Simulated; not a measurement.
# Magnetic state of GdPd3 from several starts

A self-consistent run ends on one state, which hangs on the start. Several orders of GdPd3 are therefore started and their energies compared.

Main program and level: unnamed code; PBE with U = 6 eV on Gd f; plane-wave spin-polarised DFT, collinear, default PAW files, self-consistent single point.

The database entry behind the starting cell differs from later determinations by our own check (about 0.3 % short), so it need not match the best structure at ambient conditions.

## Step 1: The starting structure

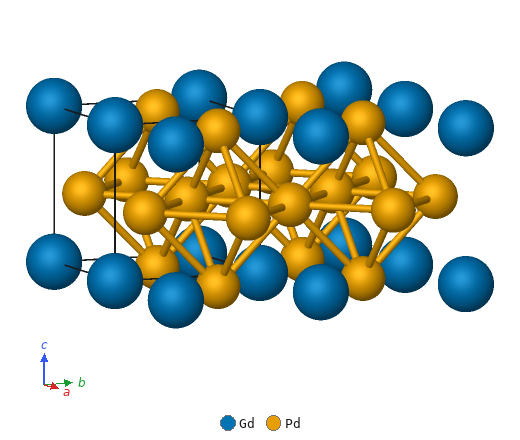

The cell as given, slightly off an axis (gadolinium blue, palladium orange). 2×2×1 cells are drawn. Some periodic images of atoms are drawn too.

## Step 2: Run 1 (ferro +)

The density is converged from the given moments; the state reached depends on that start.

All moments start parallel, the simplest order.

input.yaml

```yaml
crystal:
  lattice:
    - [4.08, 0.0, 0.0]
    - [0.0, 4.08, 0.0]
    - [0.0, 0.0, 4.08]
  atoms:
    - { symbol: Gd, position: [0.0, 0.0, 0.0], spin: 7.0 }
    - { symbol: Pd, position: [0.0, 0.5, 0.5] }
    - { symbol: Pd, position: [0.5, 0.0, 0.5] }
    - { symbol: Pd, position: [0.5, 0.5, 0.0] }
magnetization:
  spin_polarized: true
kpoints:
  mp_grid: { grid: [10, 10, 10] }
hamiltonian:
  xc: pbe
  hubbard: { sites: [{ species: Gd, l: f, u_eff: 6.0 }] }
scf:
  occupations: { method: fermi_dirac, width: 0.05 }
  lower_state_search: "off"
checkpoint:
  write: ground.run
  compress: false
  write_wavefunctions: false
  write_every: 100000
output:
  write_density: true
  write_potential: true
  elf: true
  volumetric_format: npy
```

On the command line:

```sh
$ dft run input.yaml --threads 2 --pin off --max-ram 5120MiB --backend cpu --events-out ev --progress --plain --runs-dir out
```

Numbers of over 12 decimals in the logs are rounded to 6 here.

Log:

```text
Gd: projections on atomic orbitals take those of the free atom [Kr 4d10] 4f7 5s2 5p6 5d1 6s2, of charge +0.00 (hamiltonian.pseudopotentials.projection_atoms); the dataset's partial waves leave at most 2.5e-4 of an orbital's norm unspanned inside its sphere
Pd: projections on atomic orbitals take those of the free atom [Ar 3d10] 4s2 4p6 4d10, of charge +0.00 (hamiltonian.pseudopotentials.projection_atoms); the dataset's partial waves leave at most 1.0e-5 of an orbital's norm unspanned inside its sphere
Engine: dft, aarch64-unknown-linux-gnu
Pseudopotentials: kind: paw
Pseudopotential: Gd, paw, valence charge 18, recommended cutoff 420 eV (normal), Gd.paw
Pseudopotential: Pd, paw, valence charge 18, recommended cutoff 420 eV (normal), Pd.paw
Functional definition: PBE
  parameter kappa = 0.804
  parameter beta = 0.066725
  exchange = pbe_x(kappa = kappa, mu = beta*pi^2/3)
  correlation = pbe_c(beta = beta)
Crystal: 4 atoms, lattice volume = 67.917 Å³
Basis set: ecut = 420 eV, 1357 PW (Γ)
Bands: 48, of which v1, the nominal top of the filled ones, is band 36 counted from 1 (35 counted from 0)
Symmetry: 48 space group operations
Space group: Pm-3m (ITA 221), of the structure as read, at distance tolerance 4.1e-5 Å
Magnetic group: BNS 221.92 (UNI 1594), of the structure as read, at distance tolerance 4.1e-5 Å
k-points: 56 of 1000
Non-local potential: Gd, projectors of the file, l = 0: 3, l = 1: 2, l = 2: 2, l = 3: 3
Non-local potential: Pd, projectors of the file, l = 0: 2, l = 1: 2, l = 2: 2, l = 3: 1
PAW form: soft (Blöchl's): semilocal exchange-correlation on the pseudo side does not see the compensation charge
PAW one-centre angular grid: Gd, 590 points (default); XC on 64 Gauss nodes
PAW one-centre angular grid: Pd, 590 points (default); XC on 64 Gauss nodes
Initial density: superposition of atomic densities (chi_scale 0.1, normalization cell, long waves kept (reshape's long-wave potential 0.00 eV rms))
Starting moments: Σ|m| = 7 μB on 1 of 4 sites
Initial wavefunctions: pseudopotential atomic-orbital guess
Functional: x = pbe(κ = 0.804, μ = 0.219515), c = pbe(β = 0.066725)
SCF iter   1: F=—  HF=-30274.269885 eV  |F-HF|=—  |Δ(HF+E_count)|=         —  Δρ=5.68e-1 (↑3.02e-1 ↓5.68e-1)  dr2=7.45e2  dr2_m=1.90e1  M=1.436 μB ∫|m|=1.752 μB  β_m=0.30  ethr=3.10e-3  ⟨swp⟩=6.4  Hψ=18868  notcnv=0
preconditioner: auto → Kerker (q_TF=auto, 2.755 Å⁻¹)  [metal: Δε(μ)=0.015 eV  Ē_g=9.385 eV  σ=0.050 eV  W_gap=0.07  n_scr=26 (ndim 8)  ℏωp=30.6 eV  f_vac=0.000  D(μ)=6.50/eV (n_scr^D=80)]
spin=Collinear: Kerker preconditioning applied to the charge; magnetization (m = ρ↑ − ρ↓) channel mixes plain (no charge-response kernel on spin).
SCF iter   2: F=—  HF=-30336.329857 eV  |F-HF|=—  |Δ(HF+E_count)|=    6.21e1  Δρ=6.06e-1 (↑6.06e-1 ↓3.44e-1)  dr2=6.03e2  dr2_m=1.27e1  M=0.800 μB ∫|m|=0.843 μB  β_m=0.30  ethr=3.10e-3  ⟨swp⟩=9.8  Hψ=19172  notcnv=0  defer=352
SCF iter   3: F=—  HF=-30250.005009 eV  |F-HF|=—  |Δ(HF+E_count)|=    8.63e1  Δρ=3.09e-1 (↑1.48e-1 ↓3.09e-1)  dr2=1.55e1  dr2_m=3.22e1  M=6.397 μB ∫|m|=6.655 μB  β_m=1.00  ethr=3.10e-3  ⟨swp⟩=5.1  Hψ=14749  notcnv=1  defer=300
SCF iter   4: F=—  HF=-30243.274437 eV  |F-HF|=—  |Δ(HF+E_count)|=    6.73e0  Δρ=7.08e-2 (↑5.22e-2 ↓7.08e-2)  dr2=5.03e-1  dr2_m=2.23e0  M=7.120 μB ∫|m|=7.312 μB  β_m=1.00  ethr=3.10e-3  ⟨swp⟩=4.5  Hψ=13126  notcnv=0  defer=309
SCF iter   5: F=—  HF=-30246.329394 eV  |F-HF|=—  |Δ(HF+E_count)|=    3.05e0  Δρ=9.69e-3 (↑9.69e-3 ↓5.07e-3)  dr2=5.63e-2  dr2_m=1.59e-2  M=7.125 μB ∫|m|=7.281 μB  β_m=0.30  ethr=6.99e-4  ⟨swp⟩=2.8  Hψ=9840  notcnv=0  defer=314
Mixer restart at iter 5: flushing history
spin-set hold released at iteration 5 (site moments contracting): the magnetisation degrees of freedom join the quasi-Newton model from the next iteration; the mixer history was flushed
SCF iter   6: F=—  HF=-30250.283383 eV  |F-HF|=—  |Δ(HF+E_count)|=    3.95e0  Δρ=3.85e-3 (↑3.73e-3 ↓3.85e-3)  dr2=2.86e-2  dr2_m=1.18e-3  M=7.120 μB ∫|m|=7.297 μB  β_m=0.62  ethr=7.81e-5  ⟨swp⟩=3.8  Hψ=10769  notcnv=0  defer=314
SCF iter   7: F=—  HF=-30253.862537 eV  |F-HF|=—  |Δ(HF+E_count)|=    3.58e0  Δρ=4.25e-3 (↑2.48e-3 ↓4.25e-3)  dr2=2.82e-2  dr2_m=1.01e-3  M=7.103 μB ∫|m|=7.289 μB  β_m=0.54  ethr=3.98e-5  ⟨swp⟩=3.5  Hψ=11509  notcnv=0  defer=312
SCF iter   8: F=—  HF=-30253.847988 eV  |F-HF|=—  |Δ(HF+E_count)|=   1.45e-2  Δρ=1.86e-3 (↑1.60e-3 ↓1.86e-3)  dr2=1.17e-3  dr2_m=1.65e-3  M=7.105 μB ∫|m|=7.283 μB  β_m=0.68  ethr=3.92e-5  ⟨swp⟩=2.9  Hψ=10099  notcnv=0  defer=309
SCF iter   9: F=—  HF=-30253.848756 eV  |F-HF|=—  |Δ(HF+E_count)|=   7.68e-4  Δρ=7.39e-4 (↑5.90e-4 ↓7.39e-4)  dr2=4.73e-4  dr2_m=1.95e-4  M=7.105 μB ∫|m|=7.281 μB  β_m=0.84  ethr=1.62e-6  ⟨swp⟩=2.0  Hψ=7723  notcnv=0  defer=308
SCF iter  10: F=—  HF=-30253.848910 eV  |F-HF|=—  |Δ(HF+E_count)|=   1.54e-4  Δρ=1.89e-4 (↑1.89e-4 ↓1.64e-4)  dr2=7.74e-5  dr2_m=7.98e-7  M=7.105 μB ∫|m|=7.280 μB  β_m=0.87  ethr=6.57e-7  ⟨swp⟩=2.0  Hψ=7621  notcnv=0  defer=308
SCF iter  11: F=—  HF=-30253.848904 eV  |F-HF|=—  |Δ(HF+E_count)|=   6.04e-6  Δρ=7.99e-5 (↑7.99e-5 ↓7.96e-5)  dr2=2.70e-5  dr2_m=5.24e-8  M=7.105 μB ∫|m|=7.280 μB  β_m=0.91  ethr=1.07e-7  ⟨swp⟩=2.0  Hψ=7638  notcnv=0  defer=308
SCF iter  12: F=—  HF=-30253.848900 eV  |F-HF|=—  |Δ(HF+E_count)|=   4.54e-6  Δρ=3.33e-5 (↑3.32e-5 ↓3.33e-5)  dr2=4.75e-6  dr2_m=4.17e-8  M=7.105 μB ∫|m|=7.280 μB  β_m=0.95  ethr=3.75e-8  ⟨swp⟩=1.6  Hψ=6333  notcnv=0  defer=308
SCF iter  13: F=—  HF=-30253.848899 eV  |F-HF|=—  |Δ(HF+E_count)|=   8.62e-7  Δρ=8.13e-6 (↑8.13e-6 ↓6.62e-6)  dr2=2.38e-7  dr2_m=3.60e-9  M=7.105 μB ∫|m|=7.280 μB  β_m=0.98  ethr=6.60e-9  ⟨swp⟩=2.4  Hψ=7408  notcnv=0  defer=308
SCF iter  14: F=-30253.848899 eV  HF=-30253.848899 eV  |F-HF|=2.25e-9  |Δ(HF+E_count)|=   4.98e-8  Δρ=1.03e-6 (↑1.03e-6 ↓9.89e-7)  dr2=4.53e-9  dr2_m=1.70e-11  M=7.105 μB ∫|m|=7.280 μB  ethr=1.39e-10  ⟨swp⟩=11.3  Hψ=20486  notcnv=0
SCF 1 converged in 14 iterations: F = -30253.848899 eV  dr2 = 4.53e-9
  greatest PAW one-centre occupation: 0.999 electrons in one spin orbital (limit 2), on the Gd atom at site 0 (counted from 0), in its partial waves of l = 0
SCF converged after 14 iterations
Magnetization: 7.1051 μB (39.5526 up, 32.4474 down)
Absolute magnetization: 7.2798 μB (∫|ρ↑−ρ↓|, with the PAW one-centre terms)
Spin contamination: 0.0268 ħ² per cell (⟨S²⟩ above its minimum at these occupations)
Per-site moments (μB) at R_I (Å): [(7.027956, 1.190061), (-0.022477, 1.190061), (-0.022477, 1.190061), (-0.022477, 1.190061)]
Free energy (F): -30253.848899 eV
Harris-Foulkes:  -30253.848899 eV  (|F-HF|=2.25e-9)
Internal energy: -30253.839637 eV  (E = F + TS)
E sigma→0 (E₀):  -30253.844268 eV
Entropy (-TS):   -0.009262 eV (-2.316 meV/atom)
Fermi energy:    18.929777 eV
--- Per-component energies (eV) ---
  E_band       = -378.539788
  E_kinetic    = 1957.957608
  E_local      = -7172.253190  (includes V_loc(G=0)·N_el)
  E_nonlocal   = 936.466872
  E_hartree    = 2954.612539
  E_xc         = -744.729987
  E_vxc        = -894.954924  (∫ρ·V_xc dr)
  E_hubbard    = 0.133441  (on-site DFT+U / exact-exchange correction)
  E_vhub       = -20.854643  (the Hubbard potential's part of the band-sum identity)
  E_paw        = -17700.436370  (= ΣΔE_a)
  E_vpaw       = -1094.128877  (= ΣTr[D̂ρ^β])
  E_aug_tail   = 0.000555  (compensation charges beyond the density's cutoff)
  E_ewald      = -10485.591104
  E_smearing   = -0.009262  (= −TS)
  E_closure    = 0.000000  (closes the sum)
  Σ components = -30253.848899   (vs F -30253.848899, Δ=0.00e0)
--- Band table (eV; the first three rows and the last of 112) ---
  k-point 0 ↑: bands = [... 32 lower, 16.5774, 17.8908, 17.8908, 18.4061, 18.8708, 18.8708, 18.8708, 22.4475, ... 8 higher]
  k-point 1 ↑: bands = [... 32 lower, 16.6227, 17.8321, 17.9018, 18.3430, 18.6749, 18.6749, 18.8710, 21.5840, ... 8 higher]
  k-point 2 ↑: bands = [... 32 lower, 16.7465, 17.6687, 17.9235, 18.1639, 18.1865, 18.1865, 18.8715, 20.3636, ... 8 higher]
  k-point 55 ↓: bands = [... 32 lower, 21.4048, 21.4048, 21.4048, 21.7828, 21.7828, 21.7828, 23.0410, 23.0410, ... 8 higher]
Occupation matrices written to <dir>
```

Run time: 20 s. Hardware: 2 threads of Arm Neoverse V1, shared host; peak memory 0.58 GiB; 38 s of CPU time.

Site moment by atom:

| atom | site moment (μB) |
| --- | --- |
| Gd1 | 7.03 |
| Pd2 | -0.02 |
| Pd3 | -0.02 |
| Pd4 | -0.02 |

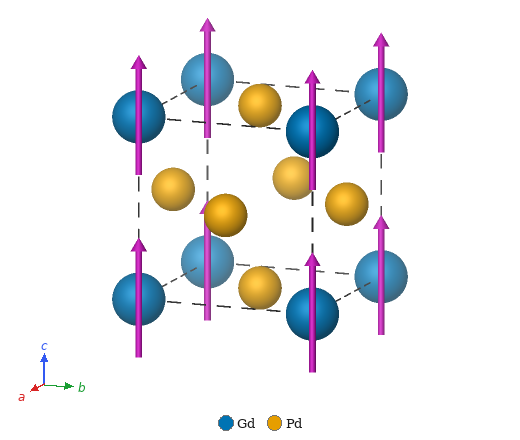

Site moment as arrows, the longest 7.03 μB. Up and down stand for the sign. Arrows give size and sign along the axis of quantisation, drawn up and down the page. Some periodic images of atoms are drawn too.

The run ends ferromagnetic, with moments up to 7.03 μB.

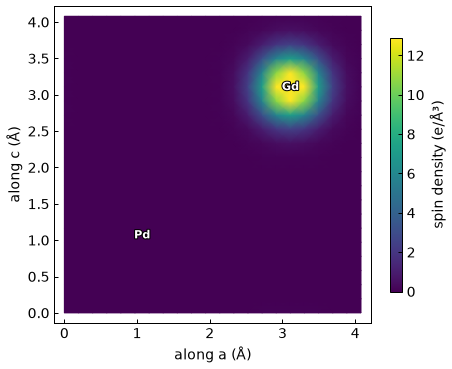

Spin density in the ac plane at fractional y = 0.000, with atoms of Gd and Pd within 0.2 Å of it. The map starts off the cell's origin, so that atoms lie inside it.

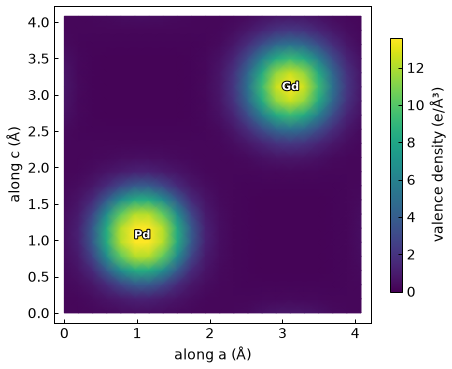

Valence density in the ac plane at fractional y = 0.000, with atoms of Gd and Pd within 0.2 Å of it. It is the smooth field of the valence electrons, not physical close to the nuclei. The map starts off the cell's origin, so that atoms lie inside it.

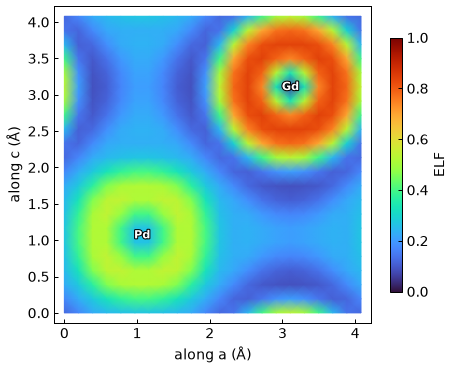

ELF in the ac plane at fractional y = 0.000, with atoms of Gd and Pd within 0.2 Å of it. It is the smooth field of the valence electrons, not physical close to the nuclei. The map starts off the cell's origin, so that atoms lie inside it.

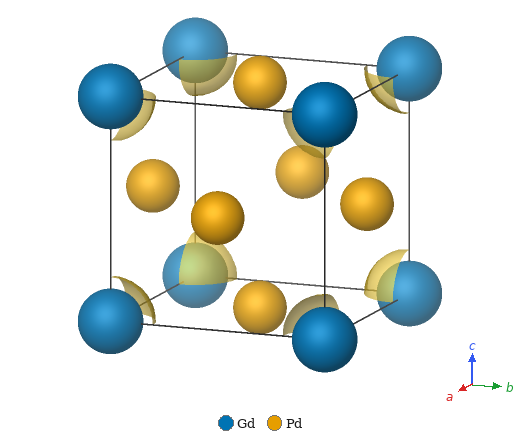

Surface of ELF = 0.76.

## Step 3: Start 2: antiferro q=(0,1/2,1/2) +−

Wavevectors q are in fractions of the reciprocal vectors of the first cell as typed.

Opposed moments come next; the k mesh has the same density, so that energies compare.

This order needs a doubled cell of 8 atoms.

input.yaml, the sections that differ from step 2:

```yaml
crystal:
  lattice:
    - [4.08, 0.0, 0.0]
    - [0.0, 8.16, 0.0]
    - [0.0, 4.08, 4.08]
  atoms:
    - { symbol: Gd, position: [0.0, 0.0, 0.0], spin: 7.0 }
    - { symbol: Gd, position: [0.0, 0.5, 0.0], spin: -7.0 }
    - { symbol: Pd, position: [0.0, 0.0, 0.5] }
    - { symbol: Pd, position: [0.0, 0.5, 0.5] }
    - { symbol: Pd, position: [0.5, 0.75, 0.5] }
    - { symbol: Pd, position: [0.5, 0.25, 0.5] }
    - { symbol: Pd, position: [0.5, 0.25, 0.0] }
    - { symbol: Pd, position: [0.5, 0.75, 0.0] }
kpoints:
  mp_grid: { grid: [10, 5, 10] }
# magnetization, hamiltonian, scf, checkpoint: as in step 2
# output: removed
```

Log:

```text
[...]
Crystal: 8 atoms, lattice volume = 135.835 Å³
Basis set: ecut = 420 eV, 2665 PW (Γ)
Bands: 95, of which v1, the nominal top of the filled ones, is band 72 counted from 1 (71 counted from 0)
Symmetry: 16 space group operations
[...]
k-points: 72 of 500
[...]
Starting moments: Σ|m| = 14 μB on 2 of 8 sites
Starting magnetic order: antiferromagnet; a translation exchanges its spin sublattices: spin-degenerate at every k-point
[...]
SCF iter   1: F=—  HF=-60548.669063 eV  |F-HF|=—  |Δ(HF+E_count)|=         —  Δρ=4.56e-1 (↑4.56e-1 ↓4.56e-1)  dr2=1.50e3  dr2_m=3.81e1  M=0.000 μB ∫|m|=3.180 μB  β_m=0.30  ethr=3.10e-3  ⟨swp⟩=5.2  Hψ=22382  notcnv=0  defer=320
[...]
SCF iter  14: F=-60507.693447 eV  HF=-60507.693447 eV  |F-HF|=4.50e-8  |Δ(HF+E_count)|=   3.62e-7  Δρ=3.47e-6 (↑3.47e-6 ↓3.47e-6)  dr2=7.07e-8  dr2_m=1.37e-9  M=0.000 μB ∫|m|=14.373 μB  ethr=6.94e-11  ⟨swp⟩=12.3  Hψ=39904  notcnv=0
SCF 1 converged in 14 iterations: F = -60507.693447 eV  dr2 = 7.07e-8
[...]
SCF converged after 14 iterations
Magnetization: 0.0000 μB (72.0000 up, 72.0000 down)
Absolute magnetization: 14.3755 μB (∫|ρ↑−ρ↓|, with the PAW one-centre terms)
[...]
Per-site moments (μB) at R_I (Å): [(7.023171, 1.190061), (-7.023171, 1.190061), (1.7535003307119803e-16, 1.190061), (-1.7535003307119803e-16, 1.190061), (-1.1006375596994125e-17, 1.190061), (1.1006375596994128e-17, 1.190061), (-1.9550059171802543e-17, 1.190061), (-2.9076671898995416e-19, 1.190061)]
Free energy (F): -60507.693447 eV
[...]
Internal energy: -60507.669003 eV  (E = F + TS)
E sigma→0 (E₀):  -60507.681225 eV
Entropy (-TS):   -0.024443 eV (-3.055 meV/atom)
Fermi energy:    18.911007 eV
[...]
Occupation matrices written to <dir>
```

Run time: 61 s. Hardware: 2 threads; peak memory 1.5 GiB; 2 min of CPU time.

Site moment by atom:

| atom | site moment (μB) |
| --- | --- |
| Gd1 | 7.02 |
| Gd2 | -7.02 |
| Pd3 | 0.00 |
| Pd4 | 0.00 |
| Pd5 | 0.00 |
| Pd6 | 0.00 |
| Pd7 | 0.00 |
| Pd8 | 0.00 |

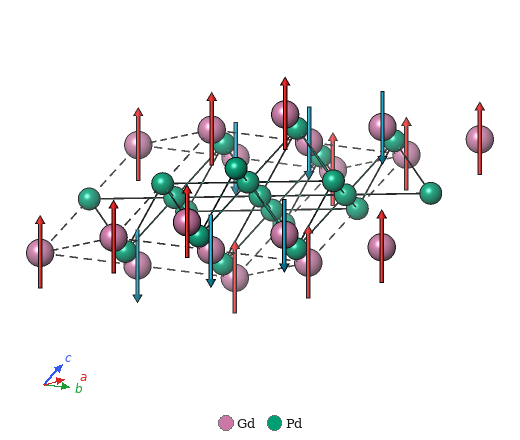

Site moment as arrows, the longest 7.02 μB. Up and down stand for the sign. Arrows give size and sign along the axis of quantisation, drawn up and down the page. The two directions have two colours. 2×1×1 cells are drawn. Some periodic images of atoms are drawn too.

The run ends antiferromagnetic, with moments up to 7.02 μB, 0.544 meV an atom above the first run in free energy.

(Continued in part 2 of 2.)

[Logs and program files are shortened in this print: banners, set-up blocks, solver, clock and traceback lines can be left out without a mark of their own.]

[Logs are printed without paths, hosts, clocks, repeated set-up lines and the standing remarks that a program may print on its own settings, such as how far it seeks lower states.]

[Hosts, paths, dates, database ids (printed as entryN), source tags and the programs' standing remarks are cut or masked in the printed files.]

[Where a cell is said to come from a database of computed structures, the database is the Materials Project.]
